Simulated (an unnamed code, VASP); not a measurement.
# HfS2 in two plane-wave programs

One calculation is typed for both programs; each brings its own data sets and cutoff. How far apart do they land?

Main program and level: unnamed code; plane waves, with VASP 6.6.1 beside it; band structure at HSE06.

## Step 1: The structure

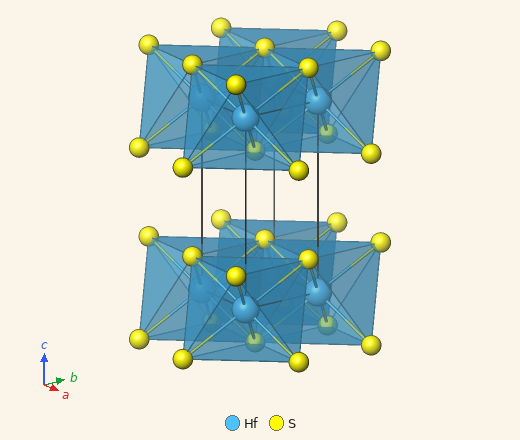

The cell as given, slightly off an axis (hafnium blue, sulfur yellow). Some periodic images of atoms are drawn too.

Coordinates:

```cif
data_structure
_symmetry_space_group_name_H-M 'P 1'
_symmetry_Int_Tables_number 1
_cell_length_a 3.6397
_cell_length_b 3.6397
_cell_length_c 6.0556
_cell_angle_alpha 90.000
_cell_angle_beta 90.000
_cell_angle_gamma 120.000
_cell_volume 69.47
loop_
_atom_site_label
_atom_site_type_symbol
_atom_site_fract_x
_atom_site_fract_y
_atom_site_fract_z
_atom_site_occupancy
Hf1 Hf 0.00000 0.00000 0.00000 1
S2 S 0.66667 0.33333 0.76395 1
S3 S 0.33333 0.66667 0.23605 1
```

## Step 2: VASP: band structure, HSE06

Levels along a path test the potential and the projectors away from the mesh points.

Lines of VASP's logs that name or quote its potential files are left out.

INCAR

```
SYSTEM = HfS2
PREC = Accurate
ENCUT = 400
EDIFF = 1E-06
NELM = 100
ISMEAR = 0
SIGMA = 0.02
LREAL = .FALSE.
ALGO = Normal
LHFCALC = .TRUE.
AEXX = 0.25
GGA = PE
HFSCREEN = 0.2
LASPH = .TRUE.
NBANDS = 17
PRECFOCK = Fast
LORBIT = 11
LWAVE = .FALSE.
LCHARG = .FALSE.
KPAR = 4
```

POSCAR

```
HfS2
1.0
    3.6396641800      0.0000000000      0.0000000000
   -1.8198320900      3.1520416411      0.0000000000
    0.0000000000      0.0000000000      6.0555624700
Hf S
1 2
Direct
    0.0000000000      0.0000000000      0.0000000000
    0.6666666700      0.3333333300      0.7639520500
    0.3333333300      0.6666666700      0.2360479500
```

KPOINTS

```
Automatic mesh
0
Gamma
4 4 3
0 0 0
```

KPOINTS_OPT

```
Line mode
6
Line-mode
Reciprocal
  0.00000000   0.00000000   0.00000000 GAMMA
  0.50000000   0.00000000   0.00000000 M

  0.50000000   0.00000000   0.00000000 M
  0.33333333   0.33333333   0.00000000 K

  0.33333333   0.33333333   0.00000000 K
  0.00000000   0.00000000   0.00000000 GAMMA

  0.00000000   0.00000000   0.00000000 GAMMA
  0.00000000   0.00000000   0.50000000 A

  0.00000000   0.00000000   0.50000000 A
  0.50000000   0.00000000   0.50000000 L

  0.50000000   0.00000000   0.50000000 L
  0.33333333   0.33333333   0.50000000 H

  0.33333333   0.33333333   0.50000000 H
  0.00000000   0.00000000   0.50000000 A

  0.50000000   0.00000000   0.50000000 L
  0.50000000   0.00000000   0.00000000 M

  0.33333333   0.33333333   0.00000000 K
  0.33333333   0.33333333   0.50000000 H
```

Potentials, in the order of the species: Hf_pv and S (PBE family, release 64).

Launch:

```console
> mpirun -np 4 vasp_std
```

Numbers of over 12 decimals in the logs are rounded to 6 here.

Output:

```text
[banner, memory and clock lines left out]
running    4 mpi-ranks, on    1 nodes
 distrk:  each k-point on    1 cores,    4 groups
 distr:  one band on    1 cores,    1 groups

 POSCAR found type information on POSCAR HfS
 POSCAR found :  2 types and       3 ions
 LDA part: xc-table for (Slater+PW92), standard interpolation
 found WAVECAR, reading the header
 POSCAR, INCAR and KPOINTS ok, starting setup
 FFT: planning ... GRIDC
 FFT: planning ... GRID_SOFT
 FFT: planning ... GRID
 reading WAVECAR
 the WAVECAR file was read successfully
 initial charge from wavefunction
 entering main loop
       N       E                     dE             d eps       ncg     rms          rms(c)
DAV:   1    -0.269798212692E+02   -0.26980E+02   -0.61989E-01   334   0.438E+00    0.227E+00
DAV:   2    -0.269723213066E+02    0.75000E-02   -0.37018E-02   322   0.127E+00    0.176E+00
DAV:   3    -0.269705171885E+02    0.18041E-02   -0.15450E-02   333   0.700E-01    0.170E+00
DAV:   4    -0.269704635881E+02    0.53600E-04   -0.14670E-03   385   0.252E-01    0.115E+00
DAV:   5    -0.269702638970E+02    0.19969E-03   -0.39308E-04   368   0.103E-01    0.664E-01
DAV:   6    -0.269702518990E+02    0.11998E-04   -0.15549E-04   383   0.626E-02    0.366E-01
DAV:   7    -0.269702461994E+02    0.56996E-05   -0.11758E-05   373   0.230E-02    0.218E-01
DAV:   8    -0.269702445142E+02    0.16853E-05   -0.43662E-06   352   0.133E-02    0.136E-01
DAV:   9    -0.269702445777E+02   -0.63564E-07   -0.92228E-07   224   0.668E-03
   1 F= -.26970245E+02 E0= -.26970245E+02  d E =-.382999E-29
 Start KPOINTS_OPT (optional k-point list driver)
k-point batch [1-9\54]
       N       E                     dE             ncg
DAV:   1    -0.975520251890E+03   -0.49325E+04      306
DAV:   2    -0.196874893427E+04   -0.99323E+03      380
DAV:   3    -0.205585873071E+04   -0.87110E+02      403
DAV:   4    -0.205818987848E+04   -0.23311E+01      392
DAV:   5    -0.205822860406E+04   -0.38726E-01      409
DAV:   6    -0.205822966359E+04   -0.10595E-02      394
DAV:   7    -0.205822969460E+04   -0.31011E-04      391
DAV:   8    -0.205822969581E+04   -0.12119E-05      335
DAV:   9    -0.205822969589E+04   -0.81805E-07      315
[...]
k-point batch [46-54\54]
       N       E                     dE             ncg
DAV:   1    -0.106224977150E+04   -0.72549E+04      306
DAV:   2    -0.201560877451E+04   -0.95336E+03      404
DAV:   3    -0.209076524856E+04   -0.75156E+02      394
DAV:   4    -0.209216555251E+04   -0.14003E+01      400
DAV:   5    -0.209218790695E+04   -0.22354E-01      390
DAV:   6    -0.209218843823E+04   -0.53128E-03      388
DAV:   7    -0.209218845354E+04   -0.15308E-04      389
DAV:   8    -0.209218845406E+04   -0.51828E-06      315
```

From OUTCAR (step 2):

```text
ion  position               nearest neighbor table
   1  0.000  0.000  0.000-   2 2.54   3 2.54   3 2.54   2 2.54   2 2.54   3 2.54
   2  0.667  0.333  0.764-   1 2.54   1 2.54   1 2.54
   3  0.333  0.667  0.236-   1 2.54   1 2.54   1 2.54

  LATTYP: Found a hexagonal cell.
 ALAT       =     3.6396641800
 C/A-ratio  =     1.6637695596

 Subroutine GETGRP returns: Found 12 space group operations
 (whereof 12 operations were pure point group operations)

The static configuration has the point symmetry D_3d.

 Found      9 irreducible k-points:

   k-points           NKPTS =      9   k-points in BZ     NKDIM =     48   number of bands    NBANDS=     17

   dimension x,y,z NGX =    24 NGY =   24 NGZ =   40
   dimension x,y,z NGXF=    48 NGYF=   48 NGZF=   80

   ENCUT  =  400.0 eV  29.40 Ry    5.42 a.u.   5.94  5.94  9.88*2*pi/ulx,y,z

   NELECT =      22.0000    total number of electrons

 k-points in reciprocal lattice and weights: Automatic mesh
   0.00000000  0.00000000  0.00000000       0.021
   0.25000000 -0.00000000  0.00000000       0.125
   0.50000000 -0.00000000  0.00000000       0.062
   0.25000000  0.25000000  0.00000000       0.125
   0.00000000  0.00000000  0.33333333       0.042
   0.25000000 -0.00000000  0.33333333       0.125
   0.00000000  0.25000000  0.33333333       0.125
   0.50000000 -0.00000000  0.33333333       0.125
   0.25000000  0.25000000  0.33333333       0.250

  exchange ACFDT corr.  =         0.00000000  see jH, gK, PRB 81, 115126

 average (electrostatic) potential at core
       1 -35.3645       2 -83.8712       3 -83.8712

 E-fermi :   2.4131

 k-point     1 :       0.0000    0.0000    0.0000
  band No.  band energies     occupation
    ...
      7      -0.7516      2.00000
      8      -0.7516      2.00000
      9       2.2433      2.00000
     10       2.2581      2.00000
     11       2.2581      2.00000
     12       5.2517      0.00000
     13       5.2517      0.00000
     14       6.0096      0.00000
     15       8.9175      0.00000
     16       8.9432      0.00000
    ...

 k-point     2 :       0.2500   -0.0000    0.0000
  band No.  band energies     occupation
    ...
      7      -1.2575      2.00000
      8      -0.5087      2.00000
      9      -0.4582      2.00000
     10       1.2400      2.00000
     11       1.9003      2.00000
     12       4.8826      0.00000
     13       6.6030      0.00000
     14       6.9012      0.00000
     15       8.8012      0.00000
     16       9.0862      0.00000
    ...

 k-point     3 :       0.5000   -0.0000    0.0000
  band No.  band energies     occupation
    ...
      7      -0.9024      2.00000
      8      -0.4100      2.00000
      9      -0.2921      2.00000
     10       0.3670      2.00000
     11       0.9019      2.00000
     12       4.4496      0.00000
     13       7.4766      0.00000
     14       7.4821      0.00000
     15       9.8045      0.00000
     16       9.9344      0.00000
    ...

  energy-cutoff  :      400.00
  volume of cell :       69.47
      direct lattice vectors                 reciprocal lattice vectors
     3.639664180  0.000000000  0.000000000     0.274750623  0.158627346  0.000000000
    -1.819832090  3.152041641  0.000000000     0.000000000  0.317254692  0.000000000
     0.000000000  0.000000000  6.055562470     0.000000000  0.000000000  0.165137426

 POSITION                                       TOTAL-FORCE (eV/Angst)
 -----------------------------------------------------------------------------------
      0.00000      0.00000      0.00000        -0.000000      0.000000      0.000000
      1.81983      1.05068      4.62616         0.000000     -0.000000      0.105124
     -0.00000      2.10136      1.42940        -0.000000      0.000000     -0.105124
 -----------------------------------------------------------------------------------
    total drift:                               -0.000001      0.000000      0.000001

  FREE ENERGIE OF THE ION-ELECTRON SYSTEM (eV)
  ---------------------------------------------------
  free  energy   TOTEN  =       -26.9702445777 eV

  energy  without entropy=      -26.9702445777  energy(sigma->0) =      -26.97024458

 total charge
# of ion       s       p       d       tot
------------------------------------------
    1        0.316   6.564   1.351   8.231
    2        1.333   2.460   0.000   3.793
    3        1.333   2.460   0.000   3.793
--------------------------------------------------
tot          2.983  11.484   1.351  15.817

[... 3 further parts left out ...]
```

(Continued in part 2 of 2.)

[Lines on the potential files, build, host, timing and source positions are cut from VASP's logs without a mark.]

[Logs are printed without paths, hosts, clocks, repeated set-up lines and the standing remarks that a program may print on its own settings, such as how far it seeks lower states.]

[Hosts, paths, dates, database ids (printed as entryN), source tags and the programs' standing remarks are cut or masked in the printed files.]
